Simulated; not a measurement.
# Magnetic state of Ni4N from several starts

Wanted: the moments of Ni4N and the energy of each order that was tried.

Method: PBEsol; plane-wave spin-polarised DFT, collinear, PAW, self-consistent single point; PAW set soft_1.

## Step 1: The structure

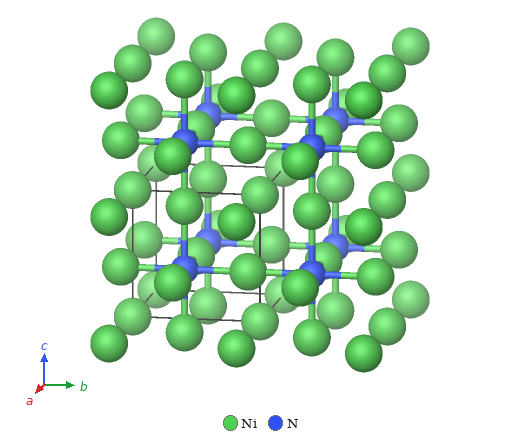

The starting structure, seen slightly off an axis (nickel green, nitrogen blue). 2×2×2 cells are drawn. Some periodic images of atoms are drawn too.

## Step 2: Start 1: ferro ++++

The first start has every moment pointing the same way.

input.yaml

```yaml
crystal:
  lattice:
    - [3.715139, 0.0, 0.0]
    - [0.0, 3.715139, 0.0]
    - [0.0, 0.0, 3.715139]
  atoms:
    - { symbol: Ni, position: [0.0, 0.0, 0.0], spin: 1.0 }
    - { symbol: Ni, position: [0.5, 0.5, 0.0], spin: 1.0 }
    - { symbol: Ni, position: [0.5, 0.0, 0.5], spin: 1.0 }
    - { symbol: Ni, position: [0.0, 0.5, 0.5], spin: 1.0 }
    - { symbol: "N", position: [0.5, 0.5, 0.5] }
magnetization:
  spin_polarized: true
kpoints:
  mp_grid: { grid: [10, 10, 10] }
hamiltonian:
  xc: pbesol
  pseudopotentials: { kind: paw, paw: { folder: soft_1 }, xc_functional: pbe }
scf:
  occupations: { method: fermi_dirac, width: 0.1 }
  lower_state_search: "off"
checkpoint:
  write: ground.run
  compress: false
  write_wavefunctions: false
  write_every: 100000
```

Launch:

```bash
$ dft run input.yaml --threads 4 --pin off --max-ram 8192MiB --backend cpu --events-out ev --progress --plain --runs-dir out
```

Numbers of over 12 decimals in the logs are rounded to 6 here.

Output:

```text
Engine: dft, aarch64-unknown-linux-gnu
Pseudopotentials: kind: paw
Pseudopotential: Ni, paw, valence charge 18, recommended cutoff 420 eV (normal), soft_1/Ni.paw
Pseudopotential: N, paw, valence charge 5, recommended cutoff 420 eV (normal), soft_1/N.paw
Functional definition: PBEsol
  exchange = pbesol_x
  correlation = pbesol_c
Crystal: 5 atoms, lattice volume = 51.277 Å³
Basis set: ecut = 420 eV, 1021 PW (Γ)
Bands: 49, of which v1, the nominal top of the filled ones, is band 39 counted from 1 (38 counted from 0)
Symmetry: 48 space group operations
Space group: Pm-3m (ITA 221), of the structure as read, at distance tolerance 3.7e-5 Å
Magnetic group: BNS 221.92 (UNI 1594), of the structure as read, at distance tolerance 3.7e-5 Å
k-points: 56 of 1000
Non-local potential: Ni, projectors of the file, l = 0: 3, l = 1: 2, l = 2: 3, l = 3: 1
Non-local potential: N, projectors of the file, l = 0: 2, l = 1: 2, l = 2: 1
PAW form: soft (Blöchl's): semilocal exchange-correlation on the pseudo side does not see the compensation charge
PAW frozen core: Ni, regenerated for the run's functional, and the local potential with it (the file was generated under x = pbe(κ = 0.804, μ = 0.219515), c = pbe(β = 0.066725))
PAW frozen core: N, regenerated for the run's functional, and the local potential with it (the file was generated under x = pbe(κ = 0.804, μ = 0.219515), c = pbe(β = 0.066725))
PAW one-centre angular grid: Ni, 590 points (default); XC on 64 Gauss nodes
PAW one-centre angular grid: N, 110 points (default); XC on 64 Gauss nodes
Initial density: superposition of atomic densities (chi_scale 0.1, normalization cell, long waves kept (reshape's long-wave potential 0.02 eV rms))
Starting moments: Σ|m| = 4 μB on 4 of 5 sites
Initial wavefunctions: pseudopotential atomic-orbital guess
Functional: x = pbesol(κ = 0.804, μ = 0.123457), c = pbesol(β = 0.046)
SCF iter   1: F=—  HF=-23600.217946 eV  |F-HF|=—  |Δ(HF+E_count)|=         —  Δρ=1.77e-1 (↑6.10e-2 ↓1.77e-1)  dr2=1.79e1  dr2_m=2.83e0  M=1.480 μB ∫|m|=1.598 μB  β_m=0.30  ethr=3.10e-3  ⟨swp⟩=5.9  Hψ=17725  notcnv=0  defer=51
preconditioner: auto → Kerker (q_TF=auto, 2.920 Å⁻¹)  [metal: Δε(μ)=0.007 eV  Ē_g=10.342 eV  σ=0.100 eV  W_gap=0.02  n_scr=18 (ndim 8)  ℏωp=34.8 eV  f_vac=0.000  D(μ)=3.39/eV (n_scr^D=32)]
spin=Collinear: Kerker preconditioning applied to the charge; magnetization (m = ρ↑ − ρ↓) channel mixes plain (no charge-response kernel on spin).
SCF iter   2: F=—  HF=-23599.241654 eV  |F-HF|=—  |Δ(HF+E_count)|=   9.76e-1  Δρ=2.15e-1 (↑6.10e-2 ↓2.15e-1)  dr2=2.73e1  dr2_m=3.43e0  M=2.243 μB ∫|m|=2.357 μB  β_m=0.30  ethr=3.10e-3  ⟨swp⟩=3.2  Hψ=11865  notcnv=0  defer=336
SCF iter   3: F=—  HF=-23598.744623 eV  |F-HF|=—  |Δ(HF+E_count)|=   4.97e-1  Δρ=1.11e-1 (↑5.26e-2 ↓1.11e-1)  dr2=8.74e0  dr2_m=1.24e0  M=1.591 μB ∫|m|=1.727 μB  β_m=0.30  ethr=3.10e-3  ⟨swp⟩=3.0  Hψ=12214  notcnv=0  defer=254
SCF iter   4: F=—  HF=-23598.309945 eV  |F-HF|=—  |Δ(HF+E_count)|=   4.35e-1  Δρ=3.92e-2 (↑2.71e-2 ↓3.92e-2)  dr2=1.32e0  dr2_m=2.40e-1  M=1.774 μB ∫|m|=1.881 μB  β_m=0.30  ethr=3.10e-3  ⟨swp⟩=2.0  Hψ=6812  notcnv=0  defer=279
SCF iter   5: F=—  HF=-23598.296289 eV  |F-HF|=—  |Δ(HF+E_count)|=   1.37e-2  Δρ=6.75e-2 (↑1.67e-2 ↓6.75e-2)  dr2=2.49e0  dr2_m=4.02e-1  M=1.999 μB ∫|m|=2.103 μB  β_m=0.30  ethr=1.71e-3  ⟨swp⟩=2.1  Hψ=6373  notcnv=0  defer=295
SCF iter   6: F=—  HF=-23598.244565 eV  |F-HF|=—  |Δ(HF+E_count)|=   5.17e-2  Δρ=1.33e-2 (↑1.33e-2 ↓8.80e-3)  dr2=2.17e-2  dr2_m=5.22e-2  M=1.851 μB ∫|m|=1.967 μB  β_m=0.30  ethr=1.71e-3  ⟨swp⟩=2.0  Hψ=6787  notcnv=0  defer=281
SCF iter   7: F=—  HF=-23598.250142 eV  |F-HF|=—  |Δ(HF+E_count)|=   5.58e-3  Δρ=1.09e-2 (↑1.09e-2 ↓8.56e-3)  dr2=4.13e-3  dr2_m=4.40e-2  M=1.802 μB ∫|m|=1.920 μB  β_m=0.30  ethr=2.82e-5  ⟨swp⟩=1.8  Hψ=6021  notcnv=0  defer=270
Mixer restart at iter 7: flushing history
spin-set hold released at iteration 7 (site moments contracting): the magnetisation degrees of freedom join the quasi-Newton model from the next iteration; the mixer history was flushed
SCF iter   8: F=—  HF=-23598.253889 eV  |F-HF|=—  |Δ(HF+E_count)|=   3.75e-3  Δρ=1.21e-2 (↑8.03e-3 ↓1.21e-2)  dr2=3.03e-2  dr2_m=3.99e-2  M=1.786 μB ∫|m|=1.905 μB  β_m=0.65  ethr=5.37e-6  ⟨swp⟩=2.1  Hψ=6313  notcnv=0  defer=270
SCF iter   9: F=—  HF=-23598.285197 eV  |F-HF|=—  |Δ(HF+E_count)|=   3.13e-2  Δρ=3.02e-2 (↑1.61e-2 ↓3.02e-2)  dr2=7.37e-1  dr2_m=7.00e-2  M=1.591 μB ∫|m|=1.719 μB  β_m=0.10  ethr=5.37e-6  ⟨swp⟩=2.6  Hψ=10597  notcnv=0  defer=265  recentre
[...]
SCF iter  12: F=—  HF=-23598.263012 eV  |F-HF|=—  |Δ(HF+E_count)|=   8.42e-4  Δρ=1.13e-3 (↑4.26e-4 ↓1.13e-3)  dr2=3.15e-4  dr2_m=2.42e-4  M=1.419 μB ∫|m|=1.525 μB  β_m=0.46  ethr=1.42e-7  ⟨swp⟩=2.3  Hψ=9616  notcnv=0  defer=276
SCF iter  13: F=—  HF=-23598.263106 eV  |F-HF|=—  |Δ(HF+E_count)|=   9.37e-5  Δρ=1.54e-3 (↑5.34e-4 ↓1.54e-3)  dr2=1.77e-3  dr2_m=1.57e-4  M=1.390 μB ∫|m|=1.492 μB  β_m=0.73  ethr=1.42e-7  ⟨swp⟩=2.0  Hψ=8570  notcnv=0  defer=276  recentre
SCF iter  14: F=—  HF=-23598.263264 eV  |F-HF|=—  |Δ(HF+E_count)|=   1.58e-4  Δρ=1.93e-3 (↑6.45e-4 ↓1.93e-3)  dr2=2.92e-3  dr2_m=2.09e-4  M=1.389 μB ∫|m|=1.489 μB  β_m=0.75  ethr=1.42e-7  ⟨swp⟩=2.0  Hψ=9259  notcnv=0  defer=276
SCF iter  15: F=—  HF=-23598.263216 eV  |F-HF|=—  |Δ(HF+E_count)|=   4.82e-5  Δρ=6.06e-4 (↑3.11e-4 ↓6.06e-4)  dr2=2.62e-4  dr2_m=3.30e-5  M=1.375 μB ∫|m|=1.476 μB  β_m=0.87  ethr=1.42e-7  ⟨swp⟩=2.0  Hψ=9219  notcnv=0  defer=276
SCF iter  16: F=—  HF=-23598.263223 eV  |F-HF|=—  |Δ(HF+E_count)|=   6.50e-6  Δρ=4.91e-4 (↑1.48e-4 ↓4.91e-4)  dr2=1.59e-4  dr2_m=1.65e-5  M=1.364 μB ∫|m|=1.464 μB  β_m=0.94  ethr=1.42e-7  ⟨swp⟩=1.0  Hψ=5213  notcnv=0  defer=276
SCF iter  17: F=—  HF=-23598.263218 eV  |F-HF|=—  |Δ(HF+E_count)|=   4.46e-6  Δρ=5.57e-5 (↑5.57e-5 ↓4.90e-5)  dr2=4.25e-6  dr2_m=1.23e-7  M=1.366 μB ∫|m|=1.466 μB  β_m=0.89  ethr=1.42e-7  ⟨swp⟩=1.0  Hψ=5212  notcnv=0  defer=276
SCF iter  18: F=—  HF=-23598.263197 eV  |F-HF|=—  |Δ(HF+E_count)|=   2.12e-5  Δρ=3.28e-5 (↑1.00e-5 ↓3.28e-5)  dr2=4.13e-7  dr2_m=1.38e-7  M=1.367 μB ∫|m|=1.466 μB  β_m=0.94  ethr=5.53e-9  ⟨swp⟩=1.0  Hψ=5212  notcnv=0  defer=276
SCF iter  19: F=—  HF=-23598.263197 eV  |F-HF|=—  |Δ(HF+E_count)|=   2.82e-8  Δρ=3.99e-5 (↑1.43e-5 ↓3.99e-5)  dr2=1.04e-6  dr2_m=1.33e-7  M=1.367 μB ∫|m|=1.466 μB  β_m=0.94  ethr=5.36e-10  ⟨swp⟩=2.0  Hψ=7169  notcnv=0  defer=276
SCF iter  20: F=—  HF=-23598.263197 eV  |F-HF|=—  |Δ(HF+E_count)|=   3.84e-8  Δρ=1.42e-5 (↑3.07e-6 ↓1.42e-5)  dr2=1.21e-7  dr2_m=1.65e-8  M=1.367 μB ∫|m|=1.466 μB  β_m=0.91  ethr=5.36e-10  ⟨swp⟩=1.0  Hψ=5212  notcnv=0  defer=276
SCF iter  21: F=-23598.263197 eV  HF=-23598.263197 eV  |F-HF|=7.12e-9  |Δ(HF+E_count)|=   3.67e-9  Δρ=3.37e-6 (↑1.02e-6 ↓3.37e-6)  dr2=7.68e-9  dr2_m=8.97e-10  M=1.367 μB ∫|m|=1.466 μB  ethr=1.30e-10  ⟨swp⟩=2.2  Hψ=10305  notcnv=0
SCF 1 converged in 21 iterations: F = -23598.263197 eV  dr2 = 7.68e-9
  greatest PAW one-centre occupation: 1.001 electrons in one spin orbital (limit 2), on the Ni atom at site 0 (counted from 0), in its partial waves of l = 1
SCF converged after 21 iterations
Magnetization: 1.3671 μB (39.1835 up, 37.8165 down)
Absolute magnetization: 1.4668 μB (∫|ρ↑−ρ↓|, with the PAW one-centre terms)
Spin contamination: 0.0370 ħ² per cell (⟨S²⟩ above its minimum at these occupations)
Per-site moments (μB) at R_I (Å): [(0.662889, 1.083637), (0.231820, 0.76624741875), (0.231820, 0.76624741875), (0.231820, 0.76624741875), (0.025007, 0.76624741875)]
Free energy (F): -23598.263197 eV
Harris-Foulkes:  -23598.263197 eV  (|F-HF|=7.12e-9)
Internal energy: -23598.006794 eV  (E = F + TS)
E sigma→0 (E₀):  -23598.134995 eV
Entropy (-TS):   -0.256403 eV (-51.281 meV/atom)
Fermi energy:    16.423807 eV
--- Per-component energies (eV) ---
  E_band       = -1223.207309
  E_kinetic    = 1486.472233
  E_local      = -11800.710224  (includes V_loc(G=0)·N_el)
  E_nonlocal   = -420.922199
  E_hartree    = 6288.617336
  E_xc         = -505.438232
  E_vxc        = -653.689221  (∫ρ·V_xc dr)
  E_paw        = -6613.873455  (= ΣΔE_a)
  E_vpaw       = -2411.598121  (= ΣTr[D̂ρ^β])
  E_aug_tail   = 0.004689  (compensation charges beyond the density's cutoff)
  E_ewald      = -12032.974198
  E_core_change = 0.817256  (= ΣΔE_core)
  E_smearing   = -0.256403  (= −TS)
  E_closure    = -0.000000  (closes the sum)
  Σ components = -23598.263197   (vs F -23598.263197, Δ=0.00e0)
```

Wall time 6.3 s (4 threads of Arm Neoverse V2, shared host); peak memory 0.48 GiB; 24 s of CPU time.

Site moment by atom:

| atom | site moment (μB) |
| --- | --- |
| Ni1 | 0.663 |
| Ni2 | 0.232 |
| Ni3 | 0.232 |
| Ni4 | 0.232 |
| N5 | 0.025 |

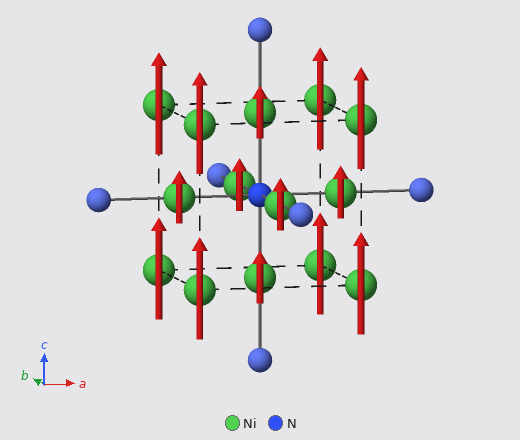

Site moment as arrows, the longest 0.663 μB. Up and down stand for the sign. Arrows give size and sign along the axis of quantisation, drawn up and down the page. Each arrow also spans its atom, so small moments look longer than they are. Some periodic images of atoms are drawn too.

The run ends ferromagnetic, with moments up to 0.663 μB.

## Step 3: Start 2: antiferro ++−−

Now an order with opposed moments, at the same cutoff and smearing.

Edit input.yaml of step 2 so:

```diff
@@ -8,4 +8,4 @@
     - { symbol: Ni, position: [0.5, 0.5, 0.0], spin: 1.0 }
-    - { symbol: Ni, position: [0.5, 0.0, 0.5], spin: 1.0 }
-    - { symbol: Ni, position: [0.0, 0.5, 0.5], spin: 1.0 }
+    - { symbol: Ni, position: [0.5, 0.0, 0.5], spin: -1.0 }
+    - { symbol: Ni, position: [0.0, 0.5, 0.5], spin: -1.0 }
     - { symbol: "N", position: [0.5, 0.5, 0.5] }
```

Output:

```text
[...]
Crystal: 5 atoms, lattice volume = 51.277 Å³
Basis set: ecut = 420 eV, 1021 PW (Γ)
Bands: 49, of which v1, the nominal top of the filled ones, is band 39 counted from 1 (38 counted from 0)
Symmetry: 16 space group operations
[...]
k-points: 126 of 1000
[...]
Starting moments: Σ|m| = 4 μB on 4 of 5 sites
Starting magnetic order: compensated ferrimagnet; no operation exchanges its spin sublattices
[...]
SCF iter   1: F=—  HF=-23600.256517 eV  |F-HF|=—  |Δ(HF+E_count)|=         —  Δρ=1.65e-1 (↑8.84e-2 ↓1.65e-1)  dr2=1.85e1  dr2_m=2.66e0  M=-0.387 μB ∫|m|=1.636 μB  β_m=0.30  ethr=3.10e-3  ⟨swp⟩=5.3  Hψ=39562  notcnv=0  defer=284
[...]
SCF iter  28: F=-23598.263197 eV  HF=-23598.263197 eV  |F-HF|=9.20e-10  |Δ(HF+E_count)|=   1.47e-9  Δρ=8.70e-7 (↑5.69e-7 ↓8.70e-7)  dr2=1.18e-9  dr2_m=4.02e-11  M=1.367 μB ∫|m|=1.466 μB  ethr=4.86e-11  ⟨swp⟩=1.0  Hψ=25098  notcnv=0
WARN: the starting moments were not kept: 2 of 4 ended reversed and 2 kept their direction, counting a site from 0.1 of the cell's largest site moment. The largest reversed, site 3 (counted from 0, in the order of the report's site_moments_mub), started with -1.0 μB and closes at +2.3e-1 μB in its sphere. The starting moments cancel, and the net magnetisation is 1.4e0 μB in size, over 0.1 of its absolute magnetisatio [...]
SCF 1 converged in 28 iterations: F = -23598.263197 eV  dr2 = 1.18e-9
[...]
SCF converged after 28 iterations
an eigenvalue changed by more than its tolerance at an iteration that met the thresholds in force, so the SCF went on 1 time: the last check found none over its tolerance
Magnetization: 1.3671 μB (39.1836 up, 37.8164 down)
Absolute magnetization: 1.4668 μB (∫|ρ↑−ρ↓|, with the PAW one-centre terms)
[...]
Per-site moments (μB) at R_I (Å): [(0.662891, 1.083637), (0.231823, 0.76624741875), (0.231824, 0.76624741875), (0.231824, 0.76624741875), (0.025009, 0.76624741875)]
Free energy (F): -23598.263197 eV
[...]
Internal energy: -23598.006793 eV  (E = F + TS)
E sigma→0 (E₀):  -23598.134995 eV
Entropy (-TS):   -0.256404 eV (-51.281 meV/atom)
Fermi energy:    16.423807 eV
[...]
```

Wall time 20 s (4 threads); peak memory 0.69 GiB; 77 s of CPU time.

Site moment by atom:

| atom | site moment (μB) |
| --- | --- |
| Ni1 | 0.663 |
| Ni2 | 0.232 |
| Ni3 | 0.232 |
| Ni4 | 0.232 |
| N5 | 0.025 |

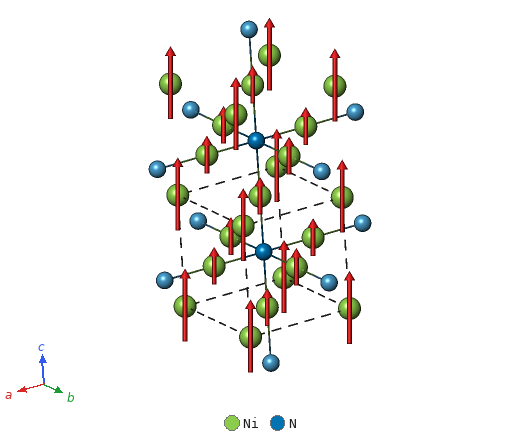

Site moment as arrows, the longest 0.663 μB. Up and down stand for the sign. Arrows give size and sign along the axis of quantisation, drawn up and down the page. Each arrow also spans its atom, so small moments look longer than they are. 1×1×2 cells are drawn. Some periodic images of atoms are drawn too.

The run ends ferromagnetic, with moments up to 0.663 μB; some typed moments turned over.

## Step 4: Order 3, typed as antiferro q=(1/2,1/2,1/2) +−+−+−+−

Wavevectors q are in fractions of the reciprocal vectors of the first cell as typed.

The cell is doubled to 10 atoms to hold this order.

input.yaml, the sections that differ from step 3:

```yaml
crystal:
  lattice:
    - [7.430278, 0.0, 0.0]
    - [3.715139, 3.715139, 0.0]
    - [3.715139, 0.0, 3.715139]
  atoms:
    - { symbol: Ni, position: [0.0, 0.0, 0.0], spin: 1.0 }
    - { symbol: Ni, position: [0.5, 0.0, 0.0], spin: -1.0 }
    - { symbol: Ni, position: [0.0, 0.5, 0.0], spin: 1.0 }
    - { symbol: Ni, position: [0.5, 0.5, 0.0], spin: -1.0 }
    - { symbol: Ni, position: [0.0, 0.0, 0.5], spin: 1.0 }
    - { symbol: Ni, position: [0.5, 0.0, 0.5], spin: -1.0 }
    - { symbol: Ni, position: [0.5, 0.5, 0.5], spin: 1.0 }
    - { symbol: Ni, position: [0.0, 0.5, 0.5], spin: -1.0 }
    - { symbol: "N", position: [0.75, 0.5, 0.5] }
    - { symbol: "N", position: [0.25, 0.5, 0.5] }
kpoints:
  mp_grid: { grid: [5, 10, 10] }
# magnetization, hamiltonian, scf, checkpoint: as in step 3
```

Output:

```text
[...]
Crystal: 10 atoms, lattice volume = 102.555 Å³
Basis set: ecut = 420 eV, 1989 PW (Γ)
Bands: 98, of which v1, the nominal top of the filled ones, is band 77 counted from 1 (76 counted from 0)
Symmetry: 12 space group operations
[...]
k-points: 58 of 500
[...]
Starting moments: Σ|m| = 8 μB on 8 of 10 sites
[...]
Free energy (F): -47196.485012 eV
[...]
Internal energy: -47195.916056 eV  (E = F + TS)
E sigma→0 (E₀):  -47196.200534 eV
Entropy (-TS):   -0.568956 eV (-56.896 meV/atom)
Fermi energy:    16.386493 eV
[...]
[key lines of the parts left out:]
SCF converged after 23 iterations
Magnetization: 0.0000 μB (77.0000 up, 77.0000 down)
```

It took 17 s on 4 threads; peak memory 1 GiB.

(Continued in part 2 of 2.)

[Logs and program files are shortened in this print: banners, set-up blocks, solver, clock and traceback lines can be left out without a mark of their own.]

[Logs are printed without paths, hosts, clocks, repeated set-up lines and the standing remarks that a program may print on its own settings, such as how far it seeks lower states.]

[Hosts, paths, dates, database ids (printed as entryN), source tags and the programs' standing remarks are cut or masked in the printed files.]

[Where a cell is said to come from a database of computed structures, the database is the Materials Project.]
